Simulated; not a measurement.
# ZnSe (Stilleite, F-43m): modes against biaxial strain in the (001) plane, part 3 of 3

Aim: how do the optical modes of ZnSe (Stilleite, F-43m) shift and split under this strain?

DFT PBE, scalar-relativistic, plane waves, PAW; PAW set soft_1.

So far, mean high-frequency dielectric constant: step 4 (modes at rest) 7.36; step 6 (strain 4 %) 7.59.

### 7. A member of the series: biaxial strain of -4 % in the (001) plane

The cell takes a biaxial strain of -4 % in the (001) plane. The strained lengths are held, while the rest of the cell and the atoms relax.

input.yaml

```yaml
crystal:
  lattice:
    - [0.0, 2.7516619374, 2.9622657746]
    - [2.7516619374, 0.0, 2.9622657746]
    - [2.7516619374, 2.7516619374, 0.0]
  atoms:
    - { symbol: Zn, position: [0.0, 0.0, 0.0] }
    - { symbol: Se, position: [0.75, 0.75, 0.75] }
  conventional_axes: [[-1, 1, 1], [1, -1, 1], [1, 1, -1]]
kpoints:
  mp_grid: { grid: [12, 12, 12] }
hamiltonian:
  xc: pbe
  pseudopotentials: { kind: paw, paw: { folder: soft_1 } }
scf:
  occupations: { method: gaussian, width: 0.02 }
output:
  forces: true
  stress: true
  eigenvalues: true
relax:
  adjacent_minimum: "off"
  f_tol: 0.001
  max_steps: 60
  cell: { stress_tol: 0.01, fix: [a, b, gamma] }
```

Launch:

```bash
$ dft run input.yaml --threads 4 --pin off --max-ram 10240MiB --backend cpu --events-out ev --progress --plain --runs-dir out
```

Numbers of over 12 decimals in the logs are rounded to 6 here.

The program printed:

```text
[...]
Crystal: 2 atoms, lattice volume = 44.858 Å³
Basis set: ecut = 420 eV, 901 PW (Γ), exchange–correlation on 60×60×54 points (8 copies of the dense FFT grid, shifted against one another)
Bands: 18, of which v1, the nominal top of the filled ones, is band 14 counted from 1 (13 counted from 0)
Symmetry: 8 space group operations
[...]
k-points: 163 of 1728 (time reversal used)
[...]
k-point 162: bands = [... 10 lower, 0.5224, 1.5173, 4.7164, 4.7164, 9.8643, 10.5842, 16.7668, 17.8918]
--- Relaxed structure (3 steps of the walk, 3 accepted, 1 SCFs on fresh bases) ---
[...]
cell:  # Å, volume = 45.3329 Å³
    - [0, 2.7516619374, 2.993598]
    - [2.7516619374, 0, 2.993598]
    - [2.7516619374, 2.7516619374, 0]
  atoms:
    - { symbol: Zn, position: [0, 0, 0] }
    - { symbol: Se, position: [0.750000, 0.750000, 0.750000] }
[key lines of the parts left out:]
SCF converged after 8 iterations
Free energy (F): -8789.510797 eV
Fermi energy:    7.282443 eV
P = ⅓ Tr σ = 2.2331 GPa (22.331 kbar)
```

Wall time 29 s (4 threads of AMD EPYC (Zen 3), shared host); peak memory 0.52 GiB; 1.7 min of CPU time.

Relaxation path:

```csv
step,energy less that of the first step (eV),largest force component (eV/Å),pressure (GPa),volume (Å³)
1,0.0000,0.0000,2.98,44.86
2,-0.0013,0.0000,2.45,45.19
3,-0.0014,0.0000,2.23,45.33
4*,-0.0016,0.0000,2.23,45.33
```

Relaxation steps marked * repeat the geometry before them on a plane-wave basis chosen anew for their cell, so energy and pressure can jump there.

The run keeps the 8 symmetry operations that it works with, so distortions that break them were not tested.

```
conventional cell, symmetrised  before  after  change
                         a (Å)   3.891  3.891  -0.0 %
                         b (Å)   3.891  3.891  -0.0 %
                         c (Å)   5.925  5.987  +1.1 %
              volume (Å³/atom)   22.43  22.67  +1.1 %
```

Final coordinates:

```xyz
2
Lattice="0.0000 2.7517 2.9936 2.7517 0.0000 2.9936 2.7517 2.7517 0.0000" Properties=species:S:1:pos:R:3 pbc="T T T"
Zn    0.0000    0.0000    0.0000
Se    4.1275    4.1275    4.4904
```

Numbers from this step:

* pressure: 2.233 GPa
* gap on the k-mesh: 1.148 eV
* volume per atom: 22.67 Å³

The forces vanish by symmetry.

The cell grew by 1.1 % in volume.

### 8. Modes of this member: biaxial strain of -4 % in the (001) plane

The zone-centre modes follow for biaxial strain of -4 % in the (001) plane, with the response to a field.

input.yaml, the sections that differ from step 7:

```yaml
crystal:
  lattice:
    - [0.0, 2.7516619374, 2.9935983019]
    - [2.7516619374, 0.0, 2.9935983019]
    - [2.7516619374, 2.7516619374, 0.0]
  atoms:
    - { symbol: Zn, position: [0.0, 0.0, 0.0] }
    - { symbol: Se, position: [0.75, 0.75, 0.75] }
scf:
  occupations: { method: fixed }
output:
  eigenvalues: true
phonons:
  method: dfpt
  dielectric: true
  rigid_motions: translations
# kpoints, hamiltonian: as in step 7
# relax: removed
```

The program printed:

```text
[...]
Crystal: 2 atoms, lattice volume = 45.333 Å³
Basis set: ecut = 420 eV, 903 PW (Γ), exchange–correlation on 60×60×60 points (8 copies of the dense FFT grid, shifted against one another)
Bands: 18, of which v1, the nominal top of the filled ones, is band 14 counted from 1 (13 counted from 0)
Symmetry: 8 space group operations
k-points: 868 of 1728 (irreducible under 1 space group operation, time reversal used)
[...]
optical modes at Γ + LO–TO along q̂ = [1.0000, 0.0000, 0.0000]:
      ω (cm⁻¹)  modes    IR ((D/Å)²/amu)
[...]
optical modes at Γ + LO–TO along q̂ = [0.0000, 1.0000, 0.0000]:
      ω (cm⁻¹)  modes    IR ((D/Å)²/amu)
[...]
210.54      1             3.2177
        240.09      1             2.5000
  optical modes at Γ + LO–TO along q̂ = [0.0000, 0.0000, 1.0000]:
      ω (cm⁻¹)  modes    IR ((D/Å)²/amu)
        203.50      2             5.0001
        253.75      1             3.2177
[key lines of the parts left out:]
SCF converged after 10 iterations
Free energy (F): -8789.510797 eV
Fermi energy:    6.708190 eV
```

It took 5.9 min on 4 threads; peak memory 3.5 GiB.

Numbers from this step:

* sum-rule residual before enforcement: 1.34e-4 eV/Å²
* miss of the charge sum rule: 0.001002 e
* estimated error of the dielectric tensor: 0.02066
* estimated error of the Born charges: 0.01753 e
* highest optical mode at the zone centre (no LO-TO term): 210.5 cm⁻¹
* lowest optical zone-centre mode: 203.5 cm⁻¹
* mean high-frequency dielectric constant: 7.347
* largest Born charge (third of the trace): 2.057 e
* mean static dielectric constant: 10.38
* top of the zone-centre spectrum with the field: 253.8 cm⁻¹

Without the LO-TO term. Patterns of degenerate modes are one choice out of their space. Modes at Γ, with each element's share of the kinetic energy:

```csv
mode,frequency (cm⁻¹),symmetry,Zn %,Se %
1,0.0,acoustic,45,55
2,0.0,acoustic,45,55
3,0.0,acoustic,45,55
4,203.5,E,55,45
5,203.5,E,55,45
6,210.5,B2,55,45
```

Transverse modes. Infrared lines, with heights relative to the strongest:

| position (cm⁻¹) | label | relative intensity |
| --- | --- | --- |
| 204 | E | 100 |
| 210 | B2 | 64 |

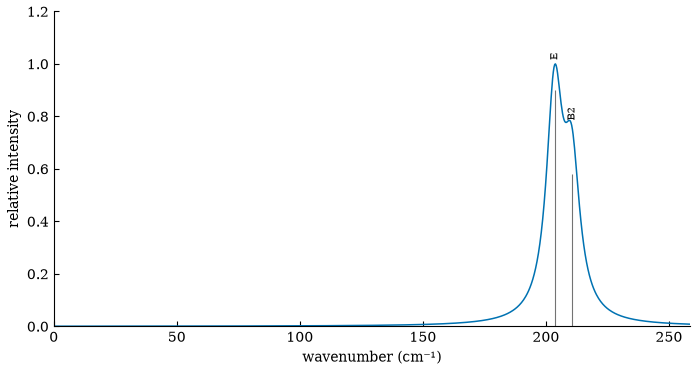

The infrared spectrum, broadened with Lorentzians of width 8 cm⁻¹; bars mark the lines.

Without the LO-TO term the lowest optical mode is real, 204 cm⁻¹, and the highest lies at 210.5 cm⁻¹.

The log warns of the k mesh: “the force constants stand on the 12×12×12 k-mesh, whose period is 11.67 times the interband length at k = (0.0000, 0.0000, 0.0000), direct gap 1.148 eV, under 14: take them and everything formed from them as unconverged”. So the frequencies of this run count as unconverged too.

### 9. All members side by side

The members are set side by side, also those not shown above.

Stress is positive in compression; energies are extrapolated to zero smearing, and E0 is that at rest; the axis is the normal of the plane; the edges not held and the atoms are relaxed in each cell. State of the crystal along the series:

```
strain (%)  in-plane stress (GPa)  free strain along [001] (%)  E - E0 (meV/atom)  gap on mesh (eV)  ε∞ along the axis  ε∞ across the axis, mean  ε0 along the axis  ε0 across the axis, mean  largest Born charge in size, a third of the trace (e)  top mode with the field, highest of q along x, y and z (cm⁻¹)
        -4                  3.348                        4.441              18.93             1.148              7.547                     7.247              10.96                     10.09                                                  2.057                                                          253.8
        -3                  2.433                        3.348              10.43             1.156              7.478                     7.255              10.89                     10.21                                                  2.066                                                            249
        -2                  1.573                        2.245              4.544             1.158              7.425                     7.278              10.84                     10.36                                                  2.076                                                          244.4
        -1                 0.7652                        1.131              1.115             1.156              7.386                     7.313               10.8                     10.55                                                  2.088                                                          239.8
         0               0.007079                            0                  0              1.15              7.362                     7.362              10.76                     10.76                                                    2.1                                                          235.3
         1                  -0.71                       -1.136               1.05             1.067              7.352                     7.423              10.74                     11.02                                                  2.115                                                          233.8
         2                 -1.383                       -2.292              4.133            0.9875              7.357                     7.497              10.74                     11.31                                                   2.13                                                          232.2
         3                 -2.016                       -3.466              9.121            0.9109              7.378                     7.584              10.74                     11.64                                                  2.146                                                          230.4
         4                 -2.612                        -4.66              15.89             0.837              7.414                     7.685              10.75                     12.03                                                  2.163                                                          228.5
```

Without the LO-TO term; optical modes are counted from below at rest and tracked from member to member by their patterns, and modes that stay within 0.3 cm⁻¹ of each other stand once; labels, where given, are those at rest; the edges not held and the atoms are relaxed in each cell. Optical modes along the series:

```csv
strain (%),"optical mode 1 T2, singlet (cm⁻¹)","optical mode 2 T2, doublet (cm⁻¹)"
-4,210.5,203.5
-3,206.3,201.6
-2,202.3,199.5
-1,198.4,197.1
0,194.6,194.6
1,191,191.9
2,187.6,189
3,184.3,185.9
4,181.2,182.7
```

Value and slope at zero strain of a cubic (a lower polynomial where under five rows exist) through the rows within 2 % of rest. Slopes at rest:

```
                      mode  frequency (cm⁻¹)  shift per percent of strain (cm⁻¹)  shift per GPa of compressive stress (cm⁻¹)
optical mode 1 T2, singlet             194.6                               -3.67                                        4.98
optical mode 2 T2, doublet             194.6                               -2.62                                        3.55
```

### 10. Results

```yaml
members: 9
highest_optical_mode_at_the_zone_centre_no_lo_to_term_at_rest: 194.6 cm⁻¹
biaxial_modulus_in_the_001_plane: 73.7 GPa
optical_mode_1_t2_singlet_shift_per_percent: -3.67 cm⁻¹
optical_mode_2_t2_doublet_shift_per_percent: -2.62 cm⁻¹
```

**Reading.** The stress changes by 0.74 GPa for each percent, a biaxial modulus of 74 GPa in the (001) plane. For each percent the free edge responds with -1.13 %. The strain lowers the symmetry: the level at 194.6 cm⁻¹ splits, into 210.5 and 203.5 cm⁻¹ at -4 %. The fastest shift in the table of slopes is -3.7 cm⁻¹ for each percent (optical mode 1 T2, singlet), or 5.0 cm⁻¹ for each GPa of compressive stress. For small strain, the measured shift of a line that Raman or infrared light can see, divided by its slope, estimates the stress, if the state of stress is of this kind. For infrared-active modes these slopes hold for the transverse lines; longitudinal ones carry the field and shift otherwise. With the field response the log warns that the k mesh is coarse for the force constants too, so the frequencies are to be taken as unconverged. These are harmonic frequencies at zero temperature: anharmonic shifts, linewidths and thermal expansion are left out. Only the zone centre was solved, so an instability at another wavevector cannot show here.

[Logs are printed without paths, hosts, clocks, repeated set-up lines and the standing remarks that a program may print on its own settings, such as how far it seeks lower states.]

[Hosts, paths, dates, database ids (printed as entryN), source tags and the programs' standing remarks are cut or masked in the printed files.]
